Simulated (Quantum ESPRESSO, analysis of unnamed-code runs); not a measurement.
**Vibrations at H_i in Al2O3 (R-3c) from displaced atoms (Quantum ESPRESSO)**

Aim: the highest vibrational modes at H_i in Al2O3 (R-3c), charge +1, from forces under small displacements. Model: a cell of 80 host atoms with 1 H put in.

Method: Quantum ESPRESSO plane-wave DFT, PBE, GBRV 1.5 PBE potentials; relaxation and finite-displacement force constants of a defect supercell, in Quantum ESPRESSO 7.5.

## Step 1: The starting structure

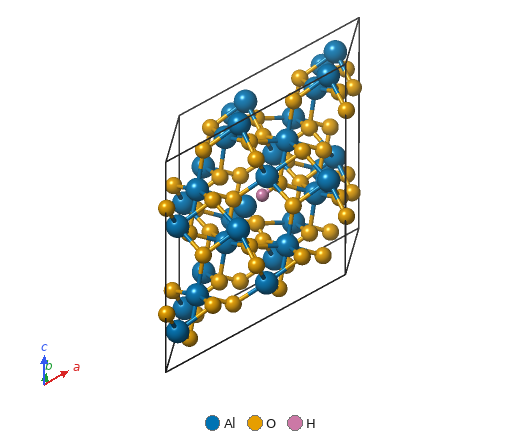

The cell as given, slightly off an axis (aluminium blue, oxygen orange, hydrogen pink). Some periodic images of atoms are drawn too.

The cell holds 81 atoms: 32 Al, 48 O and 1 H. Its edges and angles: a = 10.377 Å, b = 10.377 Å, c = 10.377 Å, α = 55.3°, β = 55.3°, γ = 55.3°. It derives from Al2O3. Nearest the centre at fractional (0.526, 0.352, 0.449): H81 at 0.01 Å, O49 at 0.94 Å, Al2 at 0.96 Å, O18 at 2.14 Å, O47 at 2.19 Å, O20 at 2.23 Å, Al53 at 2.24 Å, O26 at 2.24 Å. The cell carries charge +1.

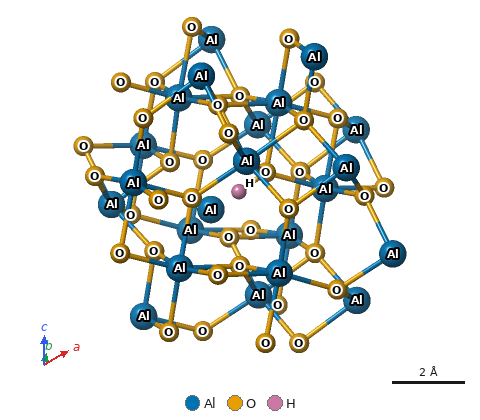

The atoms within 5 Å of the centre.

The host's cell was relaxed beforehand at this level; the supercell's shortest repeat is 9.6 Å, and it is sampled at the zone centre.

## Step 2: Relaxation

Harmonic modes want a structure without forces; the start is slightly displaced and has no symmetry.

pw.in

```
&CONTROL
  calculation = 'relax'
  prefix = 'pwscf'
  outdir = './tmp'
  pseudo_dir = './pseudo'
  tprnfor = .true.
  disk_io = 'low'
  nstep = 90
  forc_conv_thr = 0.00047
  etot_conv_thr = 0.0001
/
&SYSTEM
  ibrav = 0
  A = 10.37721586
  nat = 81
  ntyp = 3
  ecutwfc = 45
  ecutrho = 360
  nbnd = 200
  occupations = 'smearing'
  smearing = 'fd'
  degauss = 0.00073499
  tot_charge = 1
  nosym = .true.
/
&ELECTRONS
  conv_thr = 8d-08
  electron_maxstep = 100
  mixing_beta = 0.5
/
&IONS
  ion_dynamics = 'bfgs'
/
ATOMIC_SPECIES
Al    26.9815 al_pbe_v1.uspp.F.UPF
O     15.9990 o_pbe_v1.2.uspp.F.UPF
H      1.0080 h_pbe_v1.4.uspp.F.UPF
CELL_PARAMETERS alat
   0.4640994933    0.2679479724    0.8442840425
  -0.4640994933    0.2679479724    0.8442840425
   0.0000000000   -0.5358959449    0.8442840425
ATOMIC_POSITIONS alat
Al     0.0000017782    0.0004318290    0.8199929497
Al    -0.0012873277   -0.0006572150    1.0778164870
[... 3 atom lines left out ...]
O      0.1620071518    0.0089728377    0.7380870653
[... 4 atom lines left out ...]
Al    -0.0022117721   -0.2686385526    1.2411168059
[... 2 atom lines left out ...]
Al    -0.0001614623   -0.2677882993    0.8682710710
[... 1 atom line left out ...]
O      0.1587657507   -0.2557898914    1.1610630816
[... 1 atom line left out ...]
O      0.0693140964   -0.1229504095    0.9506531379
[... 1 atom line left out ...]
O     -0.0889899817   -0.1318946386    1.1599139059
Al    -0.2317561150    0.1333042870    1.2427151934
[... 3 atom lines left out ...]
O     -0.1427647759   -0.0001406258    0.9516365308
O     -0.0700511222    0.1444168730    1.1603577914
[... 2 atom lines left out ...]
O     -0.3033825538   -0.0125262210    1.1608739044
[... 3 atom lines left out ...]
Al    -0.2339156998   -0.1334728691    1.0290199637
Al    -0.2349917626   -0.1344140998    1.2890200751
[... 3 atom lines left out ...]
O     -0.1602505957    0.0094217134    1.3718471145
[... 2 atom lines left out ...]
Al     0.2321788369    0.1331196699    1.2423597827
[... 2 atom lines left out ...]
Al     0.2331435928    0.1327518419    0.8693048878
O      0.3221935042   -0.0022214556    0.9516251604
O      0.3951358062    0.1447947323    1.1604946195
O      0.0708165543    0.1216485631    0.9514075269
O      0.3023126480    0.2787898434    0.9486728582
O      0.1600971362   -0.0127627844    1.1627076200
O      0.1418725460    0.2693441874    1.1609098188
[... 2 atom lines left out ...]
Al     0.2300570522   -0.1351402614    1.0338511174
Al     0.2310794962   -0.1354976518    1.2908084940
[... 2 atom lines left out ...]
O      0.0710137503   -0.1447865843    1.3708741221
O      0.3037547633    0.0101363249    1.3717550062
[... 3 atom lines left out ...]
Al    -0.0004363419    0.2677290645    1.9235660500
Al     0.0017006127    0.2689316336    1.0320132585
Al    -0.0008146280    0.2659503720    1.2916934186
O      0.0913514456    0.1337705958    1.3727448483
[... 7 atom lines left out ...]
Al    -0.0003553021    0.0000557010    1.4523583875
[... 3 atom lines left out ...]
O     -0.1624461999   -0.0121974836    1.7943860475
[... 2 atom lines left out ...]
O     -0.0900838236    0.1339537066    2.0030788599
H      0.0798393561   -0.0043897224    1.1198843505
K_POINTS gamma
```

Launch:

```sh
> OMP_NUM_THREADS=1 mpirun -n 4 pw.x -in pw.in > pw.out
```

The log of the run:

```text
[shortened: banners, details of potentials and solvers, and blank lines are left out]
     gamma-point specific algorithms are used
     one sub-group per band group will be used
     scalapack distributed-memory algorithm (size of sub-group:  2*  2 procs)
     bravais-lattice index     =            0
     lattice parameter (alat)  =      19.6101  a.u.
     unit-cell volume          =    4750.5135 (a.u.)^3
     number of atoms/cell      =           81
     number of atomic types    =            3
     number of electrons       =       384.00
     number of Kohn-Sham states=          200
     kinetic-energy cutoff     =      45.0000  Ry
     charge density cutoff     =     360.0000  Ry
     scf convergence threshold =      8.0E-08
     mixing beta               =       0.5000
     number of iterations used =            8  plain     mixing
     energy convergence thresh.=      1.0E-04
     force convergence thresh. =      4.7E-04
     Exchange-correlation=  SLA  PW   PBX  PBC
                           (   1   4   3   4   0   0   0)
     nstep                     =           90
     crystal axes: (cart. coord. in units of alat)
               a(1) = (   0.464099   0.267948   0.844284 )
               a(2) = (  -0.464099   0.267948   0.844284 )
               a(3) = (   0.000000  -0.535896   0.844284 )
     PseudoPot. # 1 for Al read from file:
     al_pbe_v1.uspp.F.UPF
     Pseudo is Ultrasoft + core correction, Zval =  3.0
[...]
PseudoPot. # 2 for O  read from file:
     o_pbe_v1.2.uspp.F.UPF
     Pseudo is Ultrasoft + core correction, Zval =  6.0
[...]
PseudoPot. # 3 for H  read from file:
     h_pbe_v1.4.uspp.F.UPF
     Pseudo is Ultrasoft, Zval =  1.0
     atomic species   valence    mass     pseudopotential
     Al                3.00    26.98150     Al( 1.00)
     O                 6.00    15.99900     O ( 1.00)
     H                 1.00     1.00800     H ( 1.00)
     No symmetry found
     site n.     atom                  positions (alat units)
         1        Al     tau(   1) = (   0.0000018   0.0004318   0.8199929  )
         2        Al     tau(   2) = (  -0.0012873  -0.0006572   1.0778165  )
         3        Al     tau(   3) = (   0.0000869   0.0019372   0.1864647  )
         4        Al     tau(   4) = (  -0.0008969   0.0007081   0.4465527  )
[...]
number of k points=     1  Fermi-Dirac smearing, width (Ry)=  0.0007
                       cart. coord. in units 2pi/alat
        k(    1) = (   0.0000000   0.0000000   0.0000000), wk =   2.0000000
     Dense  grid:   273920 G-vectors     FFT dimensions: ( 120, 120, 120)
     Smooth grid:    96819 G-vectors     FFT dimensions: (  90,  90,  90)
     starting charge     384.9210, renormalised to     384.0000
     Self-consistent Calculation
     iteration #  1     ecut=    45.00 Ry     beta= 0.50
     total energy              =   -1771.13464018 Ry
     estimated scf accuracy    <      17.58349828 Ry
     iteration #  2     ecut=    45.00 Ry     beta= 0.50
     total energy              =   -1776.31583940 Ry
     estimated scf accuracy    <       1.72889208 Ry
     iteration #  3     ecut=    45.00 Ry     beta= 0.50
     total energy              =   -1776.41153638 Ry
     estimated scf accuracy    <       0.18155329 Ry
[...]
c_bands:  1 eigenvalues not converged
[...]
estimated scf accuracy    <       0.00007036 Ry
     iteration #  8     ecut=    45.00 Ry     beta= 0.50
     total energy              =   -1776.46100535 Ry
     estimated scf accuracy    <       0.00001333 Ry
     iteration #  9     ecut=    45.00 Ry     beta= 0.50
     total energy              =   -1776.46100978 Ry
     estimated scf accuracy    <       0.00000120 Ry
     iteration # 10     ecut=    45.00 Ry     beta= 0.50
     End of self-consistent calculation
          k = 0.0000 0.0000 0.0000 ( 12117 PWs)   bands (ev):
   -16.3899 -11.5784 -10.9136 -10.8065 -10.6800 -10.6585 -10.5384 -10.5111
   -10.5010 -10.4369 -10.4189 -10.3900 -10.2828  -9.9806  -9.9002  -9.8151
    -9.7321  -9.6997  -9.6592  -9.6066  -9.5758  -9.5037  -9.4466  -9.3531
    -9.3367  -9.2608  -9.2188  -9.1689  -9.1512  -9.1183  -9.0889  -9.0673
[...]
the Fermi energy is     8.0501 ev
!    total energy              =   -1776.46100988 Ry
     estimated scf accuracy    <       0.00000008 Ry
     smearing contrib. (-TS)   =       0.00000000 Ry
     internal energy E=F+TS    =   -1776.46100988 Ry
     The total energy is F=E-TS. E is the sum of the following terms:
     one-electron contribution =    -325.64052519 Ry
     hartree contribution      =     441.13588128 Ry
     xc contribution           =    -498.92559141 Ry
     ewald contribution        =   -1393.03077455 Ry
     convergence has been achieved in  10 iterations
     Forces acting on atoms (cartesian axes, Ry/au):
     atom    1 type  1   force =    -0.01383141   -0.00192896   -0.02830858
     atom    2 type  1   force =    -1.24236782    0.06325818   -0.64782331
     atom    3 type  1   force =     0.00497676   -0.01032448   -0.00354699
     atom    4 type  1   force =     0.00575800   -0.01102161   -0.00057179
[...]
Total force =     1.886297     Total SCF correction =     0.000175
     BFGS Geometry Optimization
     Energy error            =      3.6E+00 Ry
     Gradient error          =      1.2E+00 Ry/Bohr
     number of scf cycles    =   1
     number of bfgs steps    =   0
     energy             new  =   -1776.4610098822 Ry
     new trust radius        =       0.5000000000 bohr
     new conv_thr            =       0.0000000800 Ry
ATOMIC_POSITIONS (alat)
Al              -0.0002496636        0.0003967623        0.8194783268
Al              -0.0238723878        0.0004927583        1.0660396780
Al               0.0001774087        0.0017495577        0.1864002241
Al              -0.0007922057        0.0005076918        0.4465423314
[...]
Self-consistent Calculation
[...]
k = 0.0000 0.0000 0.0000 ( 12117 PWs)   bands (ev):
[...]
the Fermi energy is     9.2101 ev
!    total energy              =   -1777.27103349 Ry
[...]
convergence has been achieved in   5 iterations
     Forces acting on atoms (cartesian axes, Ry/au):
[...]
Total force =     0.001886     Total SCF correction =     0.000018
[...]
number of scf cycles    =  50
     number of bfgs steps    =  48
     energy             old  =   -1777.2710257856 Ry
     energy             new  =   -1777.2710334947 Ry
     CASE: energy            _new < energy            _old
     new trust radius        =       0.0013927864 bohr
[...]
ATOMIC_POSITIONS (alat)
[...]
Self-consistent Calculation
     iteration #  1     ecut=    45.00 Ry     beta= 0.50
     total energy              =   -1777.27103818 Ry
     estimated scf accuracy    <       0.00000217 Ry
     iteration #  2     ecut=    45.00 Ry     beta= 0.50
     total energy              =   -1777.27103832 Ry
     estimated scf accuracy    <       0.00000024 Ry
     iteration #  3     ecut=    45.00 Ry     beta= 0.50
     total energy              =   -1777.27103835 Ry
     estimated scf accuracy    <       0.00000002 Ry
     iteration #  4     ecut=    45.00 Ry     beta= 0.50
     total energy              =   -1777.27103836 Ry
     estimated scf accuracy    <          3.6E-09 Ry
     iteration #  5     ecut=    45.00 Ry     beta= 0.50
     End of self-consistent calculation
          k = 0.0000 0.0000 0.0000 ( 12117 PWs)   bands (ev):
   -12.4153 -11.5328 -10.7524 -10.6786 -10.6372 -10.5974 -10.5595 -10.5480
   -10.5318 -10.5237 -10.5214 -10.4957 -10.2575  -9.9656  -9.8903  -9.8063
    -9.7235  -9.6813  -9.6505  -9.5467  -9.5296  -9.5013  -9.4358  -9.3221
    -9.2801  -9.2717  -9.2427  -9.2048  -9.1721  -9.1631  -9.1566  -9.1467
[...]
the Fermi energy is     9.2106 ev
!    total energy              =   -1777.27103836 Ry
     estimated scf accuracy    <          1.6E-10 Ry
     smearing contrib. (-TS)   =       0.00000000 Ry
     internal energy E=F+TS    =   -1777.27103836 Ry
     The total energy is F=E-TS. E is the sum of the following terms:
     one-electron contribution =    -324.06806770 Ry
     hartree contribution      =     440.67219742 Ry
     xc contribution           =    -498.83886667 Ry
     ewald contribution        =   -1395.03630141 Ry
     convergence has been achieved in   5 iterations
     Forces acting on atoms (cartesian axes, Ry/au):
     atom    1 type  1   force =     0.00005249    0.00007566   -0.00001401
     atom    2 type  1   force =     0.00005208    0.00001775    0.00022612
     atom    3 type  1   force =    -0.00020612   -0.00004986   -0.00003658
     atom    4 type  1   force =     0.00006745   -0.00015139    0.00006198
[...]
Total force =     0.001452     Total SCF correction =     0.000016
     Energy error            =      4.9E-06 Ry
     Gradient error          =      3.0E-04 Ry/Bohr
     bfgs converged in  51 scf cycles and  49 bfgs steps
     (criteria: energy <  1.0E-04 Ry, force <  4.7E-04 Ry/Bohr)
     End of BFGS Geometry Optimization
     Final energy             =   -1777.2710383590 Ry
Begin final coordinates
ATOMIC_POSITIONS (alat)
Al              -0.0006508979        0.0000560646        0.8134469180
Al              -0.0111225355        0.0034384934        1.0652959158
Al              -0.0009443016        0.0003956735        0.1850995821
Al               0.0019671724        0.0017804045        0.4445106724
[...]
End final coordinates
   JOB DONE.
```

Wall time 24 min (4 MPI ranks of Arm Neoverse V1, shared host); peak memory 1.6 GiB.

Step by step (22 of 51):

| step | energy less that of the first step (eV) |
| --- | --- |
| 0 | 0.0000 |
| 2 | -3.8360 |
| 5 | -9.0483 |
| 7 | -9.2906 |
| 10 | -9.5809 |
| 12 | -9.9628 |
| 14 | -10.3099 |
| 17 | -10.7185 |
| 19 | -10.8225 |
| 21 | -10.8718 |
| 24 | -10.9110 |
| 26 | -10.9316 |
| 29 | -10.9540 |
| 31 | -10.9628 |
| 33 | -10.9690 |
| 36 | -10.9771 |
| 38 | -10.9860 |
| 40 | -11.0022 |
| 43 | -11.0163 |
| 45 | -11.0196 |
| 48 | -11.0208 |
| 50 | -11.0210 |

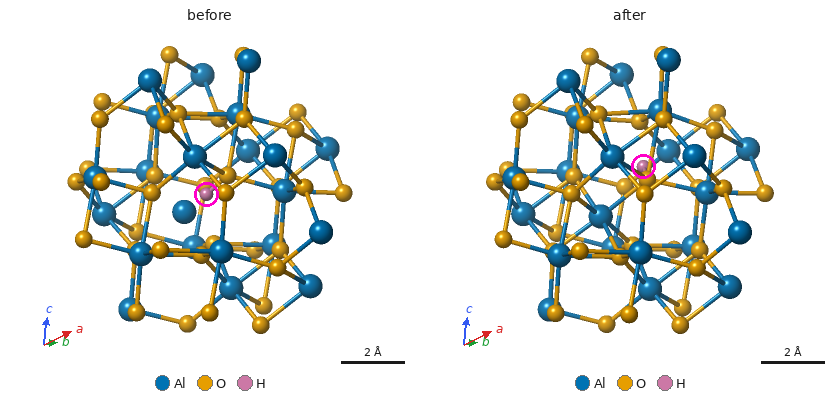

Before and after: the atoms that start within 5 Å of the centre. H81, which moves most, is ringed if it is among them.

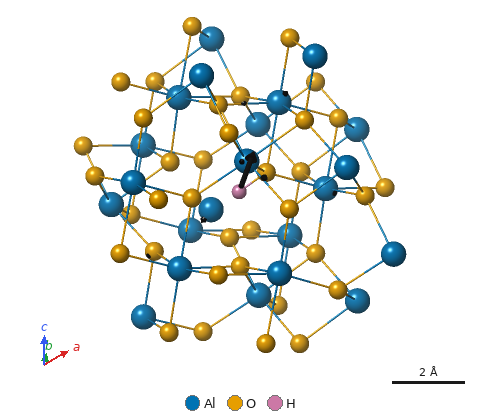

Displacements in the relaxation near the centre, scaled; the longest in the cell stands for 1.29 Å.

The atoms that moved most (Å):

| atom | dx | dy | dz | length |
| --- | --- | --- | --- | --- |
| H81 | 0.114 | -0.270 | 1.259 | 1.292 |
| O49 | -0.135 | 0.109 | 0.033 | 0.176 |
| Al2 | -0.102 | 0.043 | -0.130 | 0.171 |
| Al54 | 0.128 | -0.067 | 0.049 | 0.153 |
| O57 | 0.037 | 0.075 | -0.075 | 0.112 |
| Al41 | 0.030 | 0.100 | 0.037 | 0.111 |
| Al53 | 0.016 | -0.053 | -0.081 | 0.098 |
| O25 | -0.033 | -0.009 | -0.071 | 0.079 |

First to last step the energy falls by 11.021 eV; the largest move, 1.29 Å, is that of H81.

## Step 3: Displaced atoms

Forces at +u and −u give one row of force constants by a central difference; the threshold is tighter, since small differences of forces are read.

4 atoms, the light atom and those nearest to it (O49, Al54, O57 and H81) are moved by ±0.015 Å along x, y and z, one at a time: 24 runs. The first:

pw.in

```
&CONTROL
  calculation = 'scf'
  prefix = 'pwscf'
  outdir = './tmp'
  pseudo_dir = './pseudo'
  tprnfor = .true.
  disk_io = 'low'
/
&SYSTEM
  ibrav = 0
  A = 10.37721586
  nat = 81
  ntyp = 3
  ecutwfc = 45
  ecutrho = 360
  nbnd = 200
  occupations = 'smearing'
  smearing = 'fd'
  degauss = 0.00073499
  tot_charge = 1
  nosym = .true.
/
&ELECTRONS
  conv_thr = 2d-09
  electron_maxstep = 100
  mixing_beta = 0.5
  startingpot = 'file'
  startingwfc = 'file'
/
ATOMIC_SPECIES
Al    26.9815 al_pbe_v1.uspp.F.UPF
O     15.9990 o_pbe_v1.2.uspp.F.UPF
H      1.0080 h_pbe_v1.4.uspp.F.UPF
CELL_PARAMETERS alat
   0.4640994933    0.2679479724    0.8442840425
  -0.4640994933    0.2679479724    0.8442840425
   0.0000000000   -0.5358959449    0.8442840425
ATOMIC_POSITIONS alat
Al    -0.0006508979    0.0000560647    0.8134469180
Al    -0.0111225355    0.0034384934    1.0652959158
[... 15 atom lines left out ...]
O      0.0702691179   -0.1220148995    0.9481238913
[... 1 atom line left out ...]
O     -0.0894403132   -0.1318070244    1.1573888995
[... 26 atom lines left out ...]
O      0.0684205938    0.1236816327    0.9465977076
[... 1 atom line left out ...]
O      0.1485689243   -0.0022892239    1.1658425978
[... 31 atom lines left out ...]
H      0.0908156282   -0.0304554873    1.2411700156
K_POINTS gamma
```

The log of the run:

```text
[shortened: banners, details of potentials and solvers, and blank lines are left out]
[banner, memory and clock lines left out]
     gamma-point specific algorithms are used
     one sub-group per band group will be used
     bravais-lattice index     =            0
     lattice parameter (alat)  =      19.6101  a.u.
     unit-cell volume          =    4750.5135 (a.u.)^3
     number of atoms/cell      =           81
     number of atomic types    =            3
     number of electrons       =       384.00
     number of Kohn-Sham states=          200
     kinetic-energy cutoff     =      45.0000  Ry
     charge density cutoff     =     360.0000  Ry
     scf convergence threshold =      2.0E-09
     mixing beta               =       0.5000
     number of iterations used =            8  plain     mixing
     Exchange-correlation=  SLA  PW   PBX  PBC
                           (   1   4   3   4   0   0   0)
     crystal axes: (cart. coord. in units of alat)
[...]
The initial density is read from file :
     ./tmp/pwscf.save/charge-density
     Self-consistent Calculation
     iteration #  1     ecut=    45.00 Ry     beta= 0.50
     total energy              =   -1777.26688673 Ry
     estimated scf accuracy    <       0.02571065 Ry
     iteration #  2     ecut=    45.00 Ry     beta= 0.50
[...]
total energy              =   -1777.27086017 Ry
     estimated scf accuracy    <       0.00000001 Ry
     iteration #  8     ecut=    45.00 Ry     beta= 0.50
[...]
k = 0.0000 0.0000 0.0000 ( 12117 PWs)   bands (ev):
   -12.3804 -11.5284 -10.7526 -10.6774 -10.6363 -10.5978 -10.5604 -10.5484
[...]
the Fermi energy is     9.2176 ev
!    total energy              =   -1777.27086018 Ry
     estimated scf accuracy    <          1.7E-09 Ry
[...]
convergence has been achieved in   8 iterations
     Forces acting on atoms (cartesian axes, Ry/au):
     atom    1 type  1   force =     0.00001457    0.00002681   -0.00020838
[...]
Total force =     0.018727     Total SCF correction =     0.000082
```

The job ended after 34 s (4 MPI ranks; peak memory 1.2 GiB; 2.3 min of CPU time).

Force on H81 when it is itself moved (eV/Å):

| move | Fx | Fy | Fz |
| --- | --- | --- | --- |
| −x | 0.2293 | 0.0545 | -0.1761 |
| +x | -0.2363 | -0.0608 | 0.1933 |
| −y | 0.0562 | 0.0713 | -0.0853 |
| +y | -0.0589 | -0.0677 | 0.0877 |
| −z | -0.1980 | -0.0939 | 0.3265 |
| +z | 0.1720 | 0.0796 | -0.3001 |

The 24 runs took 13 min together.

## Step 4: The modes

The force constants among the moved atoms are symmetrised, corrected on the diagonal by the sum over all atoms, weighted by the masses and diagonalised.

Frequencies (cm⁻¹): 339, 376, 390, 417, 432, 472, 510, 532, 617, 920, 1257, 3053.

The highest, neighbours within 1.3 cm⁻¹ together:

| mode (cm⁻¹) | modes | mostly on | share |
| --- | --- | --- | --- |
| 3053 | 1 | H81 | 0.94 |
| 1257 | 1 | H81 | 0.97 |
| 920 | 1 | H81 | 0.86 |
| 617 | 1 | O57 | 0.81 |
| 532 | 1 | 2 O atoms | 0.66 |
| 510 | 1 | 2 O atoms | 0.77 |
| 472 | 1 | O49 | 0.58 |
| 432 | 1 | 2 O atoms | 0.71 |

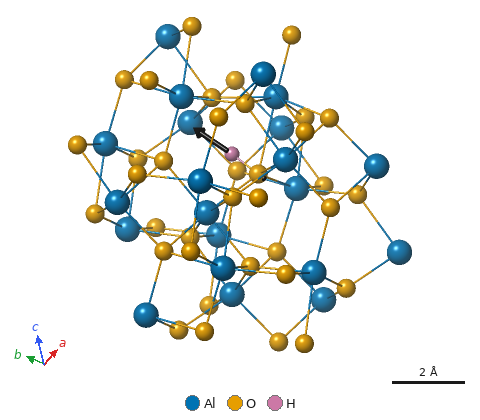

Displacements in the mode at 3053 cm⁻¹; arrows are exaggerated.

With one mass changed (modes that lie mostly on that atom and can be followed):

| atom | new mass (u) | mode (cm⁻¹) | with the new mass (cm⁻¹) | old over new |
| --- | --- | --- | --- | --- |
| H81 | 2.014 | 3053 | 2224 | 1.373 |
| H81 | 2.014 | 1257 | 904 | 1.391 |
| H81 | 2.014 | 920 | 708 | 1.299 |

## Step 5: What came out

| Item | Value |
| --- | --- |
| atoms displaced | 4 |
| highest modes | 3053, 1257, 920, 617 cm⁻¹ |
| highest mode lies on | H81, share 0.94 |

**Reading.** The highest mode lies at 3053 cm⁻¹, with a share of 0.94 on H81. In the relaxed cell the nearest neighbours of H81 are O49 at 1.02 Å, O57 at 1.70 Å and Al54 at 2.04 Å. A mass of 2.01 u on H81 moves the 3053 cm⁻¹ mode to 2224 cm⁻¹, a ratio of 1.373 against 1.414 for the atom alone on a fixed wall. The host's spectrum isn't part of this session; modes inside it are discrete here only because the other atoms are held. The runs told in this session's steps took 38 min of wall time together, on 4 MPI ranks. Limits: harmonic modes at zero temperature, one cell at the zone centre, and PBE's own bond lengths, which move frequencies by a few per cent; hydrogen in a bridge or a short hydrogen bond is strongly anharmonic, and modes on the outer displaced atoms depend on the cut.

[Logs are printed without paths, hosts, clocks, repeated set-up lines and the standing remarks that a program may print on its own settings, such as how far it seeks lower states.]

[Hosts, paths, dates, database ids (printed as entryN), source tags and the programs' standing remarks are cut or masked in the printed files.]
